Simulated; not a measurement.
**Run report: Mg₁₂BCl₃O₁₂, geometry relaxation (part 3 of 3)**

Mg₁₂BCl₃O₁₂ (slab, 28 atoms in the cell); DFT PBEsol, scalar-relativistic, plane waves, PAW, PAW set soft_1, no spin polarisation; cutoff 420 eV, 2×2×1 k-mesh, Gaussian smearing of 0.05 eV. The structure derives from an entry of the Crystallography Open Database. The input holds or restrains some coordinates. It belongs to a series of runs on one base structure; here: end point B relaxed.

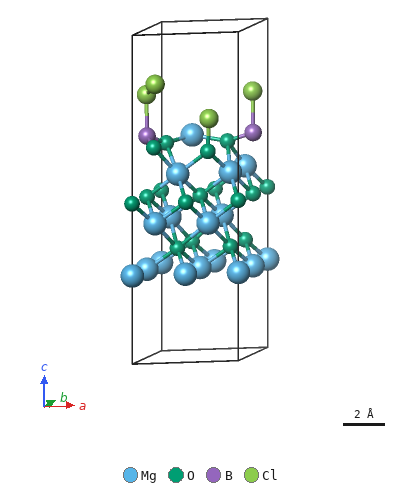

Fig. 1: The geometry at step 19 of the log (ball-and-stick view of the cell of the calculation, with the vacuum cut short, seen slightly off an axis).

**Trajectory as extended XYZ, continued**
```
28
Lattice="5.4716 0.0000 0.0000 2.7358 4.7385 0.0000 0.0000 0.0000 18.5844" Properties=species:S:1:pos:R:3:forces:R:3 step=5 energy=-33024.14016
Mg    0.0000    0.0000    1.0000   -0.0050   0.0040  -1.9745
O     4.1037    3.9488    2.1169    0.0629  -0.0324  -0.0095
Mg    1.3679    2.3693    1.0000    0.0035  -0.0010  -1.9416
O     2.7358    1.5795    2.1169    0.1044  -0.0746   0.0095
Mg    2.7358    0.0000    1.0000    0.0084   0.0021  -1.9886
O     6.8395    3.9488    2.1169    0.0200   0.0368  -0.1003
Mg    4.1037    2.3693    1.0000    0.0032  -0.0121  -1.9870
O     5.4716    1.5795    2.1169   -0.0187  -0.0482  -0.1254
Mg    5.4755    3.1545    3.3310    0.0528  -0.0392   0.2335
O     6.8545    2.3627    4.3992   -0.1706   0.1083  -0.1391
Mg    4.1101    0.7830    3.3320    0.0636  -0.0612   0.2752
O     8.2228    4.7321    4.4313   -0.1479   0.0842   0.0326
Mg    2.7471    3.1586    3.3354    0.0325   0.0324   0.4409
O     4.1225    2.3604    4.4335    0.1982   0.0434   0.1781
Mg    1.3723    0.7828    3.3357   -0.0142  -0.0205   0.3878
O     2.7413   -0.0176    4.4364    0.1390  -0.1498   0.2726
Mg    2.7816    1.5582    5.6486    0.1682  -0.0420   0.1691
O     4.1876    0.7113    6.7603   -0.6757   0.0371   1.0109
Mg    4.1664    3.9408    5.7667    0.1439   0.3896   1.5278
O     5.6495    2.9993    6.8853    1.0379  -0.3625   1.4115
Mg    5.4764    1.5714    5.6439   -0.1144  -0.3262   0.1152
O     1.3831    0.9175    6.6942    0.7682   0.9804  -0.7233
Mg    6.8523    3.9146    5.6455    0.2576  -0.1947   0.3841
O     2.7497    3.1201    6.6426    0.4495   0.1370  -0.9219
B     1.2361    2.2648    7.6154   -1.1667  -1.5869  -1.8504
Cl    0.6412    5.2292    8.2292    1.3006   0.5725   0.0038
Cl    0.9427    0.8583    8.8971   -1.6410   0.8297   3.6140
Cl    2.5170    3.1427    8.6988   -0.8601  -0.3059   1.6913
28
Lattice="5.4716 0.0000 0.0000 2.7358 4.7385 0.0000 0.0000 0.0000 18.5844" Properties=species:S:1:pos:R:3:forces:R:3 step=10 energy=-33027.88902
Mg    0.0000    0.0000    1.0000   -0.0001   0.0310  -1.5606
O     4.1037    3.9488    2.1169    0.0924   0.0419   1.2848
Mg    1.3679    2.3693    1.0000   -0.0141  -0.0190  -1.4991
O     2.7358    1.5795    2.1169    0.0206  -0.1026   1.3273
Mg    2.7358    0.0000    1.0000   -0.0014   0.0069  -1.6129
O     6.8395    3.9488    2.1169   -0.0516   0.0417   1.2648
Mg    4.1037    2.3693    1.0000    0.0206  -0.0212  -1.5608
O     5.4716    1.5795    2.1169    0.0191  -0.0190   1.0483
Mg    5.4694    3.1647    3.4517   -0.0180   0.0189   0.0121
O     6.8414    2.3656    4.5577   -0.0366  -0.0108   0.1744
Mg    4.1024    0.7812    3.4415    0.0024   0.0067   0.0833
O     8.2089    4.7511    4.5962   -0.0283   0.0225   0.0016
Mg    2.7571    3.1689    3.4609    0.0423   0.0304   0.0363
O     4.1314    2.3616    4.5901    0.0077  -0.0281   0.0688
Mg    1.3729    0.7725    3.4616    0.0061  -0.0313   0.0068
O     2.7341   -0.0176    4.6842   -0.0079  -0.0045   0.0795
Mg    2.7598    1.6504    5.8538    0.0285   0.0950  -0.0440
O     4.0750    0.7493    6.9872   -0.0367  -0.0843  -0.0537
Mg    4.2502    4.0022    6.3036    0.0916  -0.0316   0.2447
O     5.6529    2.9648    7.2545   -0.2363   0.0736   0.0919
Mg    5.4598    1.5591    5.8403   -0.0119  -0.0424  -0.1737
O     1.3888    1.0154    7.0936    0.0521  -0.3503   0.1290
Mg    6.9029    3.8900    5.8910    0.0631   0.0635   0.0351
O     2.7791    3.1710    6.9392   -0.0228  -0.1185   0.0509
B     1.0509    2.0944    7.8960    0.3863   0.5711  -0.3782
Cl    0.9229    5.4226    8.5473    0.0290   0.1870   0.2341
Cl    0.7654    0.9645    9.7456   -0.2106  -0.3011   0.4051
Cl    2.0598    2.9864    9.3571   -0.1856  -0.0255   0.3039
28
Lattice="5.4716 0.0000 0.0000 2.7358 4.7385 0.0000 0.0000 0.0000 18.5844" Properties=species:S:1:pos:R:3:forces:R:3 step=14 energy=-33029.79141
Mg    0.0000    0.0000    1.0000   -0.0186   0.0448  -1.4709
O     4.1037    3.9488    2.1169    0.0517   0.0402   1.5901
Mg    1.3679    2.3693    1.0000   -0.0293  -0.0162  -1.3823
O     2.7358    1.5795    2.1169   -0.0379  -0.0920   1.6539
Mg    2.7358    0.0000    1.0000    0.0106   0.0058  -1.5159
O     6.8395    3.9488    2.1169   -0.1033   0.0333   1.6332
Mg    4.1037    2.3693    1.0000    0.0309  -0.0356  -1.4660
O     5.4716    1.5795    2.1169   -0.0175  -0.0036   1.4542
Mg    5.4463    3.1739    3.4962    0.0406  -0.0153  -0.0259
O     6.8267    2.3695    4.6143    0.1268   0.1358  -0.0285
Mg    4.0846    0.7821    3.4816   -0.0439  -0.0155  -0.0715
O     8.1880    4.7529    4.6418    0.0458  -0.1193   0.0491
Mg    2.7558    3.1749    3.4905   -0.0603  -0.0414  -0.1359
O     4.1092    2.3560    4.6438   -0.1149   0.0994  -0.0296
Mg    1.3622    0.7611    3.4954    0.0184   0.0772  -0.0158
O     2.6925   -0.0222    4.7646    0.1438   0.0999  -0.5396
Mg    2.7204    1.6617    5.8731    0.2616  -0.7561   0.0081
O     4.0709    0.8024    6.9383    0.1173   0.1700   0.7588
Mg    4.1987    3.9855    6.7447   -0.1805   0.3580   0.5645
O     5.6897    3.0444    7.3517    0.0436   0.1435  -0.2505
Mg    5.4929    1.5882    5.8812   -0.1094   0.0217   0.3960
O     1.3957    1.0671    7.2856   -0.2246   0.0090   0.4420
Mg    6.8929    3.9311    5.9100   -0.5755   0.3441  -0.2047
O     2.6032    3.0888    7.1459   -0.7584  -0.1874   1.1119
B     1.3529    2.3848    7.8668    1.4293   0.6567  -2.2745
Cl    1.2669    5.6276    8.5900    0.2545  -0.2382   0.0257
Cl    1.0031    0.7752   10.4099    0.0460  -0.1979   0.3663
Cl    1.7212    2.8578    9.8386   -0.3471  -0.5214  -0.6437
28
Lattice="5.4716 0.0000 0.0000 2.7358 4.7385 0.0000 0.0000 0.0000 18.5844" Properties=species:S:1:pos:R:3:forces:R:3 step=19 energy=-33031.04892
Mg    0.0000    0.0000    1.0000    0.0162  -0.0130  -1.3861
O     4.1037    3.9488    2.1169    0.0085   0.0119   1.2454
Mg    1.3679    2.3693    1.0000    0.0040   0.0046  -1.2643
O     2.7358    1.5795    2.1169   -0.0854   0.0833   1.1499
Mg    2.7358    0.0000    1.0000   -0.0142  -0.0089  -1.3777
O     6.8395    3.9488    2.1169    0.0198  -0.1036   1.1730
Mg    4.1037    2.3693    1.0000   -0.0026   0.0212  -1.3834
O     5.4716    1.5795    2.1169    0.1149   0.0774   1.1527
Mg    5.4507    3.1754    3.4909    0.0302   0.0253   0.0968
O     6.8446    2.3754    4.6364   -0.0108  -0.0023  -0.0964
Mg    4.1092    0.7948    3.4325   -0.0022  -0.0005   0.0953
O     8.1974    4.7593    4.6310   -0.0786   0.0165  -0.1519
Mg    2.7643    3.1775    3.4919   -0.0223  -0.0093   0.1051
O     4.1100    2.3508    4.6294   -0.0108  -0.0616  -0.1309
Mg    1.3703    0.7696    3.4885    0.0331   0.0110   0.1052
O     2.7623    0.0222    4.6220    0.0124  -0.0065  -0.0672
Mg    2.7498    1.5837    5.8438   -0.0533   0.0869   0.0739
O     4.1016    0.8006    7.0408    0.0738  -0.0298   0.1699
Mg    4.1217    3.9766    7.4712   -0.0788   0.0080   1.1368
O     5.6963    3.0583    7.2292   -0.2485   0.0568  -0.1860
Mg    5.4675    1.5849    5.8507    0.0647   0.0056   0.0297
O     1.3822    1.0631    7.2765   -0.0625  -0.2328  -0.2942
Mg    6.8447    3.9714    5.8313    0.0646  -0.0462   0.0948
O     2.5408    3.0624    7.2349    0.0681   0.0038  -0.2419
B     1.3785    2.3966    7.7020    0.1995   0.2000   0.2552
Cl    1.4084    5.4809    8.6956   -0.0689   0.0303  -0.2954
Cl    1.2901    0.4489   10.5448   -0.0153  -0.4226  -0.0208
Cl    1.3978    2.5677    9.7644    0.0445   0.2942   0.0133
28
Lattice="5.4716 0.0000 0.0000 2.7358 4.7385 0.0000 0.0000 0.0000 18.5844" Properties=species:S:1:pos:R:3:forces:R:3 step=23 energy=-33031.83400
Mg    0.0000    0.0000    1.0000    0.0454  -0.0237  -0.6960
O     4.1037    3.9488    2.1169    0.0093   0.0166   0.8525
Mg    1.3679    2.3693    1.0000   -0.0004   0.0000  -0.5911
O     2.7358    1.5795    2.1169   -0.1251   0.0879   0.6922
Mg    2.7358    0.0000    1.0000   -0.0449  -0.0244  -0.7006
O     6.8395    3.9488    2.1169   -0.0004  -0.1287   0.7002
Mg    4.1037    2.3693    1.0000    0.0011   0.0523  -0.6950
O     5.4716    1.5795    2.1169    0.1345   0.0945   0.6740
Mg    5.4499    3.1805    3.5560   -0.0110  -0.0162   0.0028
O     6.8420    2.3788    4.6829   -0.0033   0.0053  -0.0108
Mg    4.1045    0.7954    3.4744    0.0079   0.0013  -0.0279
O     8.1743    4.7690    4.6438    0.0424  -0.0163  -0.0641
Mg    2.7614    3.1792    3.5550    0.0128   0.0166   0.0041
O     4.1066    2.3347    4.6444    0.0070   0.0401  -0.0675
Mg    1.3709    0.7698    3.5551   -0.0292  -0.0030   0.0133
O     2.7707    0.0285    4.6488   -0.0120  -0.0083  -0.1066
Mg    2.7453    1.5925    5.9274    0.0483  -0.0652   0.0539
O     4.1089    0.8050    7.0999   -0.0641   0.0129  -0.2676
Mg    4.1017    3.9898    8.1060    0.0623   0.0480   0.1548
O     5.6608    3.0776    7.3485    0.1598  -0.0480  -0.0462
Mg    5.4736    1.5927    5.9328   -0.0600  -0.0261   0.0742
O     1.3766    1.0422    7.3510    0.0052   0.1403  -0.1793
Mg    6.8451    3.9697    5.9239   -0.0384   0.0739   0.0173
O     2.5648    3.0782    7.3228   -0.0428   0.0118  -0.1656
B     1.3851    2.4056    7.7811   -0.1075  -0.0711   0.2116
Cl    1.3620    5.4964    8.7265   -0.0407   0.0492   0.1222
Cl    1.1447    0.0851   10.4314   -0.1164  -0.2315  -0.0174
Cl    1.4991    2.5066    9.8753    0.1604   0.0118   0.0639
28
Lattice="5.4716 0.0000 0.0000 2.7358 4.7385 0.0000 0.0000 0.0000 18.5844" Properties=species:S:1:pos:R:3:forces:R:3 step=28 energy=-33032.06624
Mg    0.0000    0.0000    1.0000    0.0391  -0.0219  -0.7329
O     4.1037    3.9488    2.1169   -0.0058   0.0092   0.8058
Mg    1.3679    2.3693    1.0000   -0.0039   0.0022  -0.6293
O     2.7358    1.5795    2.1169   -0.1427   0.0869   0.6925
Mg    2.7358    0.0000    1.0000   -0.0392  -0.0264  -0.7272
O     6.8395    3.9488    2.1169    0.0088  -0.1614   0.6935
Mg    4.1037    2.3693    1.0000    0.0040   0.0475  -0.7258
O     5.4716    1.5795    2.1169    0.1489   0.0804   0.6929
Mg    5.4501    3.1743    3.5467    0.0074  -0.0322  -0.0111
O     6.8368    2.3728    4.6886    0.0076  -0.0078   0.0001
Mg    4.1053    0.7902    3.4697   -0.0049   0.0169  -0.0336
O     8.1724    4.7597    4.6374   -0.0155   0.0106   0.0738
Mg    2.7604    3.1771    3.5514   -0.0257  -0.0333  -0.0171
O     4.1073    2.3345    4.6329    0.0050  -0.0327   0.0347
Mg    1.3668    0.7624    3.5520   -0.0069   0.0319  -0.0283
O     2.7699    0.0171    4.6316    0.0217   0.0111   0.0530
Mg    2.7429    1.5763    5.9021    0.0814  -0.0289  -0.0342
O     4.0945    0.7900    7.0536    0.0589   0.0358  -0.2127
Mg    4.1092    3.9463    8.1649    0.0462  -0.0447  -0.2220
O     5.6870    3.0334    7.4168   -0.0437  -0.0329   0.1251
Mg    5.4712    1.5776    5.9336   -0.1278  -0.0386  -0.0585
O     1.3815    0.9943    7.3251   -0.0288  -0.0040   0.1540
Mg    6.8393    3.9506    5.9373   -0.0046   0.0639  -0.0905
O     2.5607    3.0402    7.3378   -0.0012  -0.0124   0.0867
B     1.4026    2.3422    7.7672    0.0132   0.0681  -0.2824
Cl    1.2631    5.5832    8.6775   -0.0091   0.0091   0.1721
Cl    0.5758   -0.4116   10.3600    0.0299   0.1055   0.2951
Cl    1.7133    2.1442   10.1665   -0.0124  -0.1019  -0.0735
28
Lattice="5.4716 0.0000 0.0000 2.7358 4.7385 0.0000 0.0000 0.0000 18.5844" Properties=species:S:1:pos:R:3:forces:R:3 step=32 energy=-33032.09111
Mg    0.0000    0.0000    1.0000    0.0425  -0.0246  -0.8370
O     4.1037    3.9488    2.1169   -0.0091   0.0026   0.8908
Mg    1.3679    2.3693    1.0000   -0.0020   0.0009  -0.7342
O     2.7358    1.5795    2.1169   -0.1580   0.0894   0.7868
Mg    2.7358    0.0000    1.0000   -0.0428  -0.0265  -0.8340
O     6.8395    3.9488    2.1169    0.0043  -0.1805   0.7814
Mg    4.1037    2.3693    1.0000    0.0016   0.0501  -0.8343
O     5.4716    1.5795    2.1169    0.1561   0.0833   0.7834
Mg    5.4488    3.1714    3.5402    0.0040   0.0006  -0.0072
O     6.8366    2.3700    4.6916    0.0000  -0.0003   0.0019
Mg    4.1039    0.7889    3.4592   -0.0010   0.0011  -0.0004
O     8.1718    4.7581    4.6345   -0.0042   0.0011   0.0032
Mg    2.7579    3.1734    3.5444    0.0000  -0.0016  -0.0065
O     4.1057    2.3313    4.6300   -0.0029  -0.0036   0.0044
Mg    1.3657    0.7619    3.5445    0.0047   0.0043  -0.0075
O     2.7692    0.0161    4.6298    0.0003   0.0021   0.0055
Mg    2.7509    1.5698    5.8980   -0.0025   0.0011   0.0037
O     4.1040    0.7881    7.0512   -0.0008   0.0011   0.0199
Mg    4.0982    3.9509    8.1947   -0.0097   0.0018   0.0101
O     5.6765    3.0389    7.4193    0.0032  -0.0039  -0.0076
Mg    5.4598    1.5738    5.9177    0.0064  -0.0024   0.0053
O     1.3770    0.9991    7.3373   -0.0042  -0.0006   0.0037
Mg    6.8375    3.9598    5.9184    0.0049  -0.0028  -0.0014
O     2.5573    3.0439    7.3386    0.0053   0.0051  -0.0002
B     1.3930    2.3528    7.7046   -0.0020   0.0014  -0.0070
Cl    1.2955    5.5672    8.6913    0.0044   0.0009  -0.0123
Cl    0.6866   -0.4001   10.4656   -0.0032   0.0015  -0.0117
Cl    1.8703    2.0754   10.3375    0.0046  -0.0015   0.0012
```

**Key numbers**

- outcome: converged under the restraints of the input
- electrons treated: 216
- free energy: −33032.0911 eV
- Fermi energy: 2.542 eV
- final volume: 481.84 Å³
- largest force (length of the vector) at the end, held atoms and coordinates included: 0.891 eV/Å
- hardware: 2 threads of Arm Neoverse V1, 24 GiB of memory available, shared host
- wall time: 5.1 min (CPU time 9.9 min)
- peak memory: 1 GiB

**Notes**

The program warns: the PAW datasets were made with another functional. The k-point mesh may be coarse for a cell of this size, so the results may not be converged.
